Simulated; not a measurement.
# Charge state −2 of Ag_Si in SiO2 (P3_121)

One charge state (−2) of a substitutional impurity in SiO2 (P3_121), run in a cell of 72 host atoms with 1 Si taken out and 1 Ag put in.

Method: plane-wave PAW DFT, r2SCAN; relaxation and single points of a defect supercell at fixed charge in a uniform background.

**1. The structure**

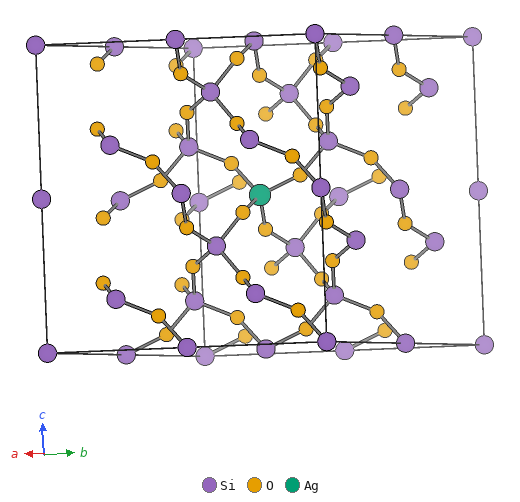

The starting structure, seen slightly off an axis (silicon purple, oxygen orange, silver teal). Bonds to atoms that aren't drawn are left out. Some periodic images of atoms are drawn too.

The cell holds 72 atoms: 23 Si, 48 O and 1 Ag. Its edges and angles: a = 9.842 Å, b = 9.842 Å, c = 10.833 Å, α = 90.0°, β = 90.0°, γ = 120.0°. It derives from SiO2 (space group P3_121). Nearest the centre at fractional (0.266, 0.266, 0.500): Ag10 at 0.00 Å, O9 at 1.61 Å, O14 at 1.61 Å, O16 at 1.62 Å, O4 at 1.62 Å, Si30 at 3.06 Å, Si38 at 3.06 Å, Si12 at 3.06 Å. The cell carries charge −2.

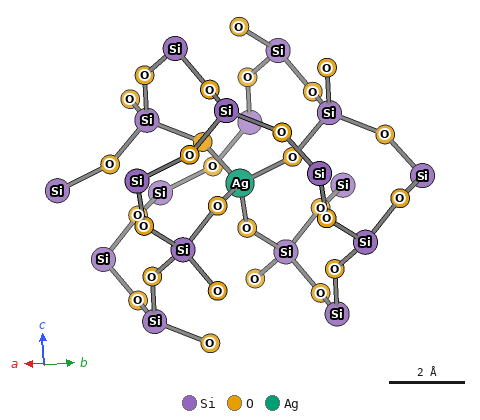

The atoms within 5 Å of the centre.

Coordinates:

```xyz
72
Lattice="9.8422 0.0000 0.0000 -4.9211 8.5236 0.0000 0.0000 0.0000 10.8331" Properties=species:S:1:pos:R:3 pbc="T T T"
Si    1.3066    2.2631    0.0000
Si   -1.1539    1.9987    3.6110
Si    2.3079    0.0000    1.8055
O     0.3072    1.7610    4.2497
O     0.7818    3.6474    0.6387
O    -1.0891    3.1152    2.4442
O     1.3715    1.1466    1.1668
O     3.2424    0.6144    2.9723
O     2.7678    2.5008    4.7778
Ag    1.3066    2.2631    5.4165
Si   -1.1539    1.9987    9.0276
Si    2.3079    0.0000    7.2220
O     0.3072    1.7610    9.6663
O     0.7818    3.6474    6.0552
O    -1.0891    3.1152    7.8608
O     1.3715    1.1466    6.5833
O     3.2424    0.6144    8.3889
O     2.7678    2.5008   10.1944
Si   -1.1539    6.5249    0.0000
Si   -3.6145    6.2605    3.6110
Si   -0.1527    4.2618    1.8055
O    -2.1533    6.0228    4.2497
O    -1.6787    7.9092    0.6387
O    -3.5496    7.3770    2.4442
O    -1.0891    5.4084    1.1668
O     0.7818    4.8762    2.9723
O     0.3072    6.7626    4.7778
Si   -1.1539    6.5249    5.4165
Si   -3.6145    6.2605    9.0276
Si   -0.1527    4.2618    7.2220
O    -2.1533    6.0228    9.6663
O    -1.6787    7.9092    6.0552
O    -3.5496    7.3770    7.8608
O    -1.0891    5.4084    6.5833
O     0.7818    4.8762    8.3889
O     0.3072    6.7626   10.1944
Si    6.2277    2.2631    0.0000
Si    3.7672    1.9987    3.6110
Si    7.2290    0.0000    1.8055
O     5.2283    1.7610    4.2497
O     5.7029    3.6474    0.6387
O     3.8320    3.1152    2.4442
O     6.2926    1.1466    1.1668
O     8.1635    0.6144    2.9723
O     7.6889    2.5008    4.7778
Si    6.2277    2.2631    5.4165
Si    3.7672    1.9987    9.0276
Si    7.2290    0.0000    7.2220
O     5.2283    1.7610    9.6663
O     5.7029    3.6474    6.0552
O     3.8320    3.1152    7.8608
O     6.2926    1.1466    6.5833
O     8.1635    0.6144    8.3889
O     7.6889    2.5008   10.1944
Si    3.7672    6.5249    0.0000
Si    1.3066    6.2605    3.6110
Si    4.7684    4.2618    1.8055
O     2.7678    6.0228    4.2497
O     3.2424    7.9092    0.6387
O     1.3715    7.3770    2.4442
O     3.8320    5.4084    1.1668
O     5.7029    4.8762    2.9723
O     5.2283    6.7626    4.7778
Si    3.7672    6.5249    5.4165
Si    1.3066    6.2605    9.0276
Si    4.7684    4.2618    7.2220
O     2.7678    6.0228    9.6663
O     3.2424    7.9092    6.0552
O     1.3715    7.3770    7.8608
O     3.8320    5.4084    6.5833
O     5.7029    4.8762    8.3889
O     5.2283    6.7626   10.1944
```

The host's dielectric constants go in as inputs: (2.49, 2.49, 2.52) for the electrons alone, (4.64, 4.64, 4.86) with the ions, computed on the host (DFPT, PBEsol, on the r2SCAN cell), and a cell off the functional's own equilibrium shifts the ionic part.

The cell's shortest repeat is 9.8 Å.

Spin is on, and the cell's moment is fixed at 1 μB.

**2. Relaxation, r2SCAN**

Each atom starts 0.05 Å or so off its site in a random direction: a symmetric start keeps its symmetry, and would miss off-centre moves and Jahn–Teller distortions. Forces are taken at one point at (¼, ¼, ¼). The cell holds 2 electrons more than the neutral one, with a uniform background that keeps it neutral on the whole. The electron count is odd, so at least one spin is unpaired; this run locks the moment at 1 μB.

File qm2_M1.relax/input.yaml:

```yaml
crystal:
  lattice:
    - [4.92110207, 0.0, 0.0]
    - [-2.46055103, 4.2617994, 0.0]
    - [0.0, 0.0, 5.41653476]
  atoms:
    - { symbol: Si, position: [0.53102872, 0.53102872, 0.0] }
    - { symbol: Si, position: [0.0, 0.46897128, 0.66666667] }
    - { symbol: Si, position: [0.46897128, 0.0, 0.33333333] }
    - { symbol: O, position: [0.26903805, 0.413213, 0.78458424] }
    - { symbol: O, position: [0.586787, 0.85582505, 0.11791757] }
    - { symbol: O, position: [0.14417495, 0.73096195, 0.4512509] }
    - { symbol: O, position: [0.413213, 0.26903805, 0.21541576] }
    - { symbol: O, position: [0.73096195, 0.14417495, 0.5487491] }
    - { symbol: O, position: [0.85582505, 0.586787, 0.88208243] }
  supercell: [2, 2, 2]
  defects: [{ substitution: { at: 9, symbol: Ag } }]
total_charge: -2
basis:
  ecutwfc: 500
  xc_grid: 2
hamiltonian:
  xc: r2scan
  pseudopotentials: { kind: paw, paw: { folder: soft_1 } }
kpoints:
  mp_grid: { grid: [1, 1, 1], shift: [0.25, 0.25, 0.25] }
magnetization:
  spin_polarized: true
  initial_magnetization: 1
  spin_locking: { lock_magnetization: hard }
scf:
  occupations: { method: fixed }
  max_iter: 100
output:
  forces: true
  charged_corrections: { epsilon: [2.49, 2.49, 2.52], static_epsilon: [4.64, 4.64, 4.86] }
relax:
  f_tol: 0.02
  max_steps: 80
  random_displacement: { amplitude: 0.05, seed: 4177 }
checkpoint:
  write: "../qm2_M1.relax.run"
  compress: false
  write_wavefunctions: true
  write_every: 100000
```

The run is started by

```
$ dft run input.yaml --threads 4 --pin off --max-ram 15073MiB --backend cpu --events-out ev --progress --plain --runs-dir out
```

Numbers of over 12 decimals in the logs are rounded to 6 here.

What it wrote:

```text
[... repeated set-up lines and file paths are left out, and long positions are rounded to six places ...]
Warning: This run holds its total moment fixed (magnetization.spin_locking.lock_magnetization: hard) and mixes its density by anderson or broyden (scf.mixing.algorithm, typed or taken by auto). [...]
Engine: dft, x86_64-unknown-linux-gnu
Pseudopotentials: kind: paw
Pseudopotential: Si, paw, valence charge 4, recommended cutoff 500 eV (meta_gga), soft_1/Si.paw
Pseudopotential: O, paw, valence charge 6, recommended cutoff 500 eV (meta_gga), soft_1/O.paw
Pseudopotential: Ag, paw, valence charge 19, recommended cutoff 500 eV (meta_gga), soft_1/Ag.paw
Functional definition: r2SCAN
  parameter k0 = 0.174
  parameter k1 = 0.065
  parameter a1 = 4.9479
  exchange = r2scan_x(k0 = k0, k1 = k1, a1 = a1)
  correlation = r2scan_c
Crystal: 72 atoms, lattice volume = 908.797 Å³
Basis set: ecut = 500 eV, 23025 PW (Γ), exchange–correlation on 144×144×160 points (8 copies of the dense FFT grid, shifted against one another)
Bands: 273, of which v1, the nominal top of the filled ones, is band 201 counted from 1 (200 counted from 0)
Symmetry: 1 space group operations
k-points: 1
Non-local potential: Si, projectors of the file, l = 0: 2, l = 1: 2, l = 2: 1
Non-local potential: O, projectors of the file, l = 0: 2, l = 1: 2, l = 2: 1
Non-local potential: Ag, projectors of the file, l = 0: 3, l = 1: 2, l = 2: 2, l = 3: 1
PAW form: soft (Blöchl's): semilocal exchange-correlation on the pseudo side does not see the compensation charge
PAW frozen core: Si, regenerated for the run's functional (the file was generated under x = pbe(κ = 0.804, μ = 0.219515), c = pbe(β = 0.066725))
PAW frozen core: O, regenerated for the run's functional (the file was generated under x = pbe(κ = 0.804, μ = 0.219515), c = pbe(β = 0.066725))
PAW frozen core: Ag, regenerated for the run's functional (the file was generated under x = pbe(κ = 0.804, μ = 0.219515), c = pbe(β = 0.066725))
PAW one-centre angular grid: Si, 302 points (default); XC on 160 Gauss nodes
PAW one-centre angular grid: O, 302 points (default); XC on 160 Gauss nodes
PAW one-centre angular grid: Ag, 590 points (default); XC on 160 Gauss nodes
Initial density: superposition of atomic densities (chi_scale 0.1, normalization cell, long waves kept (reshape's long-wave potential 0.51 eV rms))
Starting moments: Σ|m| = 1 μB on 72 of 72 sites
Initial wavefunctions: pseudopotential atomic-orbital guess
Functional: x = r2scan, c = r2scan; τ floored in thin density (d = 2e-4 eV/Å³)
SCF iter   1: F=—  HF=-49675.024485 eV  |F-HF|=—  |Δ(HF+E_count)|=         —  Δρ=6.34e-2 (↑6.34e-2 ↓6.12e-2)  dr2=1.45e2  dr2_τ=4.05e0  dr2_m=3.40e-1  M=1.000 μB ∫|m|=1.055 μB  β_m=1.20  ethr=3.10e-3  ⟨swp⟩=5.0  Hψ=1780  notcnv=0  defer=140
preconditioner: auto → Resta (q_TF=auto, 2.381 Å⁻¹)  ε∞=2.7  [insulator: Δε(μ)=0.404 eV  Ē_g=18.994 eV  n_scr=212 (ndim 8)  ℏωp=24.4 eV  f_vac=0.007  ε∞_Penn≈2.7]
spin=Collinear: Resta preconditioning applied to the charge; magnetization (m = ρ↑ − ρ↓) channel mixes plain (no charge-response kernel on spin).
SCF iter   2: F=—  HF=-49647.927462 eV  |F-HF|=—  |Δ(HF+E_count)|=    2.71e1  Δρ=3.14e-2 (↑3.07e-2 ↓3.14e-2)  dr2=3.96e1  dr2_τ=3.82e-1  dr2_m=1.29e-2  M=1.000 μB ∫|m|=1.149 μB  β_m=1.20  ethr=3.10e-3  ⟨swp⟩=3.5  Hψ=982  notcnv=0  defer=139  κ⁻¹=1.0e0(r=1)
SCF iter   3: F=—  HF=-49644.677078 eV  |F-HF|=—  |Δ(HF+E_count)|=    3.25e0  Δρ=1.67e-2 (↑1.63e-2 ↓1.67e-2)  dr2=5.43e0  dr2_τ=9.25e-2  dr2_m=5.56e-3  M=1.000 μB ∫|m|=1.133 μB  β_m=1.20  ethr=3.10e-3  ⟨swp⟩=3.0  Hψ=942  notcnv=0  defer=139  κ⁻¹=5.7e-2(r=2)
SCF iter   4: F=—  HF=-49645.020987 eV  |F-HF|=—  |Δ(HF+E_count)|=   3.44e-1  Δρ=1.02e-2 (↑1.02e-2 ↓1.02e-2)  dr2=2.05e0  dr2_τ=3.86e-2  dr2_m=1.31e-3  M=1.000 μB ∫|m|=1.096 μB  β_m=1.20  ethr=1.36e-3  ⟨swp⟩=2.0  Hψ=570  notcnv=0  defer=140  κ⁻¹=1.1e-2(r=3)
SCF iter   5: F=—  HF=-49645.271013 eV  |F-HF|=—  |Δ(HF+E_count)|=   2.50e-1  Δρ=2.12e-3 (↑2.12e-3 ↓1.99e-3)  dr2=9.42e-2  dr2_τ=2.22e-3  dr2_m=1.36e-3  M=1.000 μB ∫|m|=1.104 μB  β_m=1.20  ethr=5.12e-4  ⟨swp⟩=3.0  Hψ=972  notcnv=0  defer=141  κ⁻¹=1.1e-3(r=4)
SCF iter   6: F=—  HF=-49645.296093 eV  |F-HF|=—  |Δ(HF+E_count)|=   2.51e-2  Δρ=1.07e-3 (↑1.04e-3 ↓1.07e-3)  dr2=3.04e-2  dr2_τ=6.27e-4  dr2_m=2.00e-4  M=1.000 μB ∫|m|=1.100 μB  β_m=1.20  ethr=2.35e-5  ⟨swp⟩=3.0  Hψ=815  notcnv=0  defer=141  κ⁻¹=1.9e-4(r=5)
SCF iter   7: F=—  HF=-49645.308235 eV  |F-HF|=—  |Δ(HF+E_count)|=   1.21e-2  Δρ=5.13e-4 (↑4.99e-4 ↓5.13e-4)  dr2=6.62e-3  dr2_τ=1.14e-4  dr2_m=3.55e-5  M=1.000 μB ∫|m|=1.099 μB  β_m=1.20  ethr=7.57e-6  ⟨swp⟩=3.0  Hψ=819  notcnv=0  defer=141  κ⁻¹=3.0e-5(r=6)
SCF iter   8: F=—  HF=-49645.312696 eV  |F-HF|=—  |Δ(HF+E_count)|=   4.46e-3  Δρ=2.28e-4 (↑2.28e-4 ↓1.95e-4)  dr2=1.47e-3  dr2_τ=2.16e-5  dr2_m=4.98e-5  M=1.000 μB ∫|m|=1.098 μB  β_m=1.20  ethr=1.65e-6  ⟨swp⟩=2.0  Hψ=950  notcnv=0  defer=141  κ⁻¹=7.6e-6(r=7)
SCF iter   9: F=—  HF=-49645.313158 eV  |F-HF|=—  |Δ(HF+E_count)|=   4.62e-4  Δρ=1.35e-4 (↑1.35e-4 ↓1.32e-4)  dr2=3.84e-4  dr2_τ=8.24e-6  dr2_m=1.13e-5  M=1.000 μB ∫|m|=1.098 μB  β_m=1.20  ethr=3.66e-7  ⟨swp⟩=2.0  Hψ=813  notcnv=0  defer=141  κ⁻¹=5.2e-6(r=8)
SCF iter  10: F=—  HF=-49645.313436 eV  |F-HF|=—  |Δ(HF+E_count)|=   2.78e-4  Δρ=7.31e-5 (↑6.85e-5 ↓7.31e-5)  dr2=1.37e-4  dr2_τ=1.71e-6  dr2_m=7.54e-7  M=1.000 μB ∫|m|=1.098 μB  β_m=1.20  ethr=9.58e-8  ⟨swp⟩=2.0  Hψ=813  notcnv=0  defer=141  κ⁻¹=1.5e-6(r=8)
SCF iter  11: F=—  HF=-49645.313487 eV  |F-HF|=—  |Δ(HF+E_count)|=   5.12e-5  Δρ=3.65e-5 (↑3.65e-5 ↓2.72e-5)  dr2=2.07e-5  dr2_τ=5.03e-7  dr2_m=1.28e-6  M=1.000 μB ∫|m|=1.098 μB  β_m=1.20  ethr=3.43e-8  ⟨swp⟩=2.0  Hψ=811  notcnv=0  defer=141  κ⁻¹=6.8e-6(r=8)
SCF iter  12: F=—  HF=-49645.313509 eV  |F-HF|=—  |Δ(HF+E_count)|=   2.18e-5  Δρ=1.79e-5 (↑1.14e-5 ↓1.79e-5)  dr2=4.19e-6  dr2_τ=1.17e-7  dr2_m=4.01e-7  M=1.000 μB ∫|m|=1.098 μB  β_m=1.20  ethr=2.49e-9  ⟨swp⟩=4.5  Hψ=1579  notcnv=0  κ⁻¹=1.3e-6(r=8)
SCF iter  13: F=-49645.313512 eV  HF=-49645.313511 eV  |F-HF|=7.91e-7  |Δ(HF+E_count)|=   2.39e-6  Δρ=8.57e-6 (↑7.41e-6 ↓8.57e-6)  dr2=1.35e-6  dr2_τ=3.01e-8  dr2_m=1.77e-8  M=1.000 μB ∫|m|=1.098 μB  ethr=1.05e-9  ⟨swp⟩=4.0  Hψ=1467  notcnv=0
SCF 1 converged in 13 iterations: F = -49645.313512 eV  dr2 = 1.35e-6
  greatest PAW one-centre occupation: 1.003 electrons in one spin orbital (limit 2), on the Ag atom at site 9 (counted from 0), in its partial waves of l = 0
[...]
relax step   8: F+E_penalty+E_count = -49666.00254851 eV  Δ(F+E_penalty+E_count) = -9.809e-2 eV  max|allowed force component| = 3.320e-1 eV/Å  Δτ_max = 0.2000 Å  (8 SCF iters, dr2 threshold 1.00e-4 eV, accepted)
relax step   9: F+E_penalty+E_count = -49666.08283975 eV  Δ(F+E_penalty+E_count) = -8.029e-2 eV  max|allowed force component| = 1.516e-1 eV/Å  Δτ_max = 0.0599 Å  (7 SCF iters, dr2 threshold 4.37e-5 eV, accepted)
relax step  10: F+E_penalty+E_count = -49666.08577154 eV  Δ(F+E_penalty+E_count) = -2.932e-3 eV  max|allowed force component| = 7.741e-2 eV/Å  Δτ_max = 0.0309 Å  (7 SCF iters, dr2 threshold 4.79e-6 eV, accepted)
relax step  11: F+E_penalty+E_count = -49666.08810981 eV  Δ(F+E_penalty+E_count) = -2.338e-3 eV  max|allowed force component| = 1.544e-2 eV/Å  Δτ_max = 0.0204 Å  (7 SCF iters, dr2 threshold 1.25e-6 eV, accepted)
iter 1 solved again at ethr=1.37e-10 eV; its pass at ethr=3.10e-3 eV (dr2=5.50e-7 eV) is discarded
SCF iter   1: F=—  HF=-49666.088109 eV  |F-HF|=—  |Δ(HF+E_count)|=         —  Δρ=4.99e-6 (↑4.99e-6 ↓4.76e-6)  dr2=5.50e-7  dr2_τ=1.40e-8  dr2_m=3.67e-9  M=1.000 μB ∫|m|=1.102 μB  β_m=1.20  ethr=1.37e-10  ⟨swp⟩=1.0  Hψ=1242  notcnv=0  defer=136
SCF iter   2: F=—  HF=-49666.088110 eV  |F-HF|=—  |Δ(HF+E_count)|=   2.83e-7  Δρ=3.57e-6 (↑3.57e-6 ↓3.57e-6)  dr2=3.23e-7  dr2_τ=6.81e-9  dr2_m=3.48e-10  M=1.000 μB ∫|m|=1.102 μB  β_m=1.20  ethr=1.37e-10  ⟨swp⟩=1.0  Hψ=410  notcnv=0  defer=136  κ⁻¹=1.0e0(r=1)
SCF iter   3: F=-49666.088110 eV  HF=-49666.088110 eV  |F-HF|=3.78e-8  |Δ(HF+E_count)|=   3.75e-7  Δρ=1.14e-6 (↑1.14e-6 ↓1.12e-6)  dr2=4.72e-8  dr2_τ=6.79e-10  dr2_m=6.37e-10  M=1.000 μB ∫|m|=1.102 μB  ethr=2.49e-11  ⟨swp⟩=2.0  Hψ=1657  notcnv=0
SCF 12 converged in 3 iterations: F = -49666.088110 eV  dr2 = 4.72e-8
relax step  12: F+E_penalty+E_count = -49666.08810993 eV  Δ(F+E_penalty+E_count) = -1.138e-7 eV  max|allowed force component| = 1.544e-2 eV/Å  Δτ_max = 0.0000 Å  (3 SCF iters, accepted)
NSCF: frozen V_eff on 1 k-points
the band table was solved once a step of the walk had ended and its energy, with any forces and stress, was formed, with the checks that follow a solve (2938 applications of the Hamiltonian). They found nothing against the state; [...]
iter 1 solved again at ethr=1.18e-11 eV; its pass at ethr=3.10e-3 eV (dr2=4.72e-8 eV) is discarded
SCF iter   1: F=—  HF=-49666.088110 eV  |F-HF|=—  |Δ(HF+E_count)|=         —  Δρ=1.14e-6 (↑1.14e-6 ↓1.12e-6)  dr2=4.73e-8  dr2_τ=6.79e-10  dr2_m=6.36e-10  M=1.000 μB ∫|m|=1.102 μB  β_m=1.20  ethr=1.18e-11  ⟨swp⟩=1.0  Hψ=1516  notcnv=0
SCF iter   2: F=-49666.088110 eV  HF=-49666.088110 eV  |F-HF|=2.50e-8  |Δ(HF+E_count)|=   1.84e-8  Δρ=8.03e-7 (↑8.03e-7 ↓7.94e-7)  dr2=2.73e-8  dr2_τ=2.69e-10  dr2_m=5.02e-11  M=1.000 μB ∫|m|=1.102 μB  ethr=1.18e-11  ⟨swp⟩=3.0  Hψ=974  notcnv=0
SCF 13 converged in 2 iterations: F = -49666.088110 eV  dr2 = 2.73e-8
NSCF: frozen V_eff on 1 k-points
the band table was solved once a step of the walk had ended and its energy, with any forces and stress, was formed, with the checks that follow a solve (1893 applications of the Hamiltonian). They found nothing against the state; [...]
SCF converged after 2 iterations
Stability not checked: this state was not tested for a lower state beside it, because the mixer in use, unlike msr1, does not test its closes by its own steps (another_mixer; see scf.mixing.algorithm and scf.lower_state_search)
Magnetization: 1.0000 μB (201.0000 up, 200.0000 down)
Absolute magnetization: 1.0994 μB (∫|ρ↑−ρ↓|, with the PAW one-centre terms)
Spin contamination: 0.0018 ħ² per cell (⟨S²⟩ above its minimum at these occupations)
Per-site moments (μB) at R_I (Å): [(-7.367874100207552e-7, 0.663515), (0.000568766, 0.644075), (-2.682511473650136e-5, 0.662747), [... 69 left out ...]
Free energy (F): -49666.088110 eV
Harris-Foulkes:  -49666.088110 eV  (|F-HF|=2.50e-8)
Internal energy: -49666.088110 eV  (E = F + TS)
E sigma→0 (E₀):  -49666.088110 eV
Fermi energy:    4.723102 (↑ 4.723102, ↓ 4.583780) eV
--- Per-component energies (eV) ---
  E_band       = -2283.760714
  E_kinetic    = 9843.765014
  E_local      = -27124.043233  (includes V_loc(G=0)·N_el)
  E_nonlocal   = 3010.929853
  E_hartree    = 10391.537052
  E_xc         = -4835.958233
  E_vxc        = -6416.005119  (∫ρ·V_xc dr)
  E_paw        = -23861.894618  (= ΣΔE_a)
  E_vpaw       = -2785.029713  (= ΣTr[D̂ρ^β])
  E_aug_tail   = 0.013691  (compensation charges beyond the density's cutoff)
  E_vtau       = 403.536973  (kinetic-family band-sum trace: ∫τ·v_τ [+ j·A + Jᵃ·Aᵃ] dr)
  E_ewald      = -17086.637195
  E_core_change = -3.800441  (= ΣΔE_core)
  E_smearing   = -0.000000  (= −TS)
  E_closure    = -0.000000  (closes the sum)
  E_deformation_potential = -23.988539  (in the stress; not in F)
  Σ components = -49666.088110   (vs F -49666.088110, Δ=0.00e0)
--- Forces (eV/Å), atoms counted from 1 ---
  atom   1  Si    -0.00156326    -0.00254766     0.00280248
  atom   2  Si     0.00961156     0.00106034     0.01210829
  [... 1 atom left out ...]
  atom   4  O     -0.00147298     0.00259355    -0.00005157
  [... 4 atoms left out ...]
  atom   9  O      0.00071697     0.00176954     0.00205915
  atom  10  Ag    -0.00232327    -0.00688104    -0.00380063
  [... 1 atom left out ...]
  atom  12  Si    -0.01057831     0.00844540    -0.00361488
  [... 1 atom left out ...]
  atom  14  O      0.00046724     0.00389726    -0.00257591
  [... 1 atom left out ...]
  atom  16  O      0.00678203    -0.00324216     0.00258365
  [... 13 atoms left out ...]
  atom  30  Si    -0.00128121    -0.00338444     0.00001091
  [... 1 atom left out ...]
  atom  32  O      0.00775650     0.00206755     0.00341975
  [... 5 atoms left out ...]
  atom  38  Si     0.00373455    -0.00076844    -0.00030247
  [... 34 atoms left out ...]
  max |Σ_I F_I| component: 7.68e-4 eV/Å
--- Charged-cell corrections in eV (Makov–Payne, q = -2.000 e, ε = [4.640, 4.640, 4.860]) ---
  F (periodic)     = -49666.088110  (uncorrected; the corrections below are reported, never added to it)
  E_corr1          = +1.791898  (monopole, q²α_M/2ε̄L, of the cell on which ε is isotropic)
  F Makov-Payne    = -49664.296212  (F + E_corr1; no measured alignment; for a localised charge, not one spread in a band: unchecked)
  no potential alignment in this run, which stands beside a crystal: run the host's input off dft write-host-input, and read the two finished runs by dft place-levels (neither reads a slab, a wire or a sheet, whose cell leaves a vacuum)
--- Band table (eV) ---
  k-point 0 ↑: bands = ["-88.4827", "-51.6318", "-50.8663", "-50.7673", [... 265 left out ...] "15.0908", "15.1456", "15.1866", "15.2331"]
  k-point 0 ↓: bands = ["-87.9048", "-50.5735", "-50.4852", "-50.4558", [... 265 left out ...] "15.0982", "15.1540", "15.1977", "15.2426"]
--- Relaxed structure (12 steps of the walk, 12 accepted, 0 SCFs on fresh bases) ---
  F+E_penalty+E_count = -49666.08810993 eV   max|allowed force component| = 1.544e-2 eV/Å
  atoms:
    - { symbol: Si, position: [0.273313, 0.273394, 0.000871] }
    - { symbol: Si, position: [0.022109, 0.221752, 0.327144] }
    [... 1 atom left out ...]
    - { symbol: O, position: [0.166703, 0.199970, 0.350058] }
    [... 4 atoms left out ...]
    - { symbol: O, position: [0.488176, 0.261127, 0.470953] }
    - { symbol: Ag, position: [0.336656, 0.336973, 0.500758] }
    [... 1 atom left out ...]
    - { symbol: Si, position: [0.221536, 0.022413, 0.674256] }
    [... 1 atom left out ...]
    - { symbol: O, position: [0.260803, 0.488495, 0.530497] }
    [... 1 atom left out ...]
    - { symbol: O, position: [0.199662, 0.166966, 0.651411] }
    [... 13 atoms left out ...]
    - { symbol: Si, position: [0.221900, 0.525147, 0.662450] }
    [... 1 atom left out ...]
    - { symbol: O, position: [0.265748, 0.949308, 0.554458] }
    [... 5 atoms left out ...]
    - { symbol: Si, position: [0.524825, 0.222016, 0.339068] }
    [... 34 atoms left out ...]
```

Run time: 9.9 min. Hardware: 4 threads of Intel Xeon Platinum 8259CL at 2.50GHz (Skylake/Cascade Lake), shared host; peak memory 3.8 GiB; 38 min of CPU time.

(Continued in part 2 of 2.)

[Logs are printed without paths, hosts, clocks, repeated set-up lines and the standing remarks that a program may print on its own settings, such as how far it seeks lower states.]

[Hosts, paths, dates, database ids (printed as entryN), source tags and the programs' standing remarks are cut or masked in the printed files.]

[A defect's name tells the site on which it was built; relaxed atoms can leave that site.]

[For some hosts the program warned that the k-mesh of the response run may be too coarse for force constants and the static dielectric constant; such warnings are not shown here.]
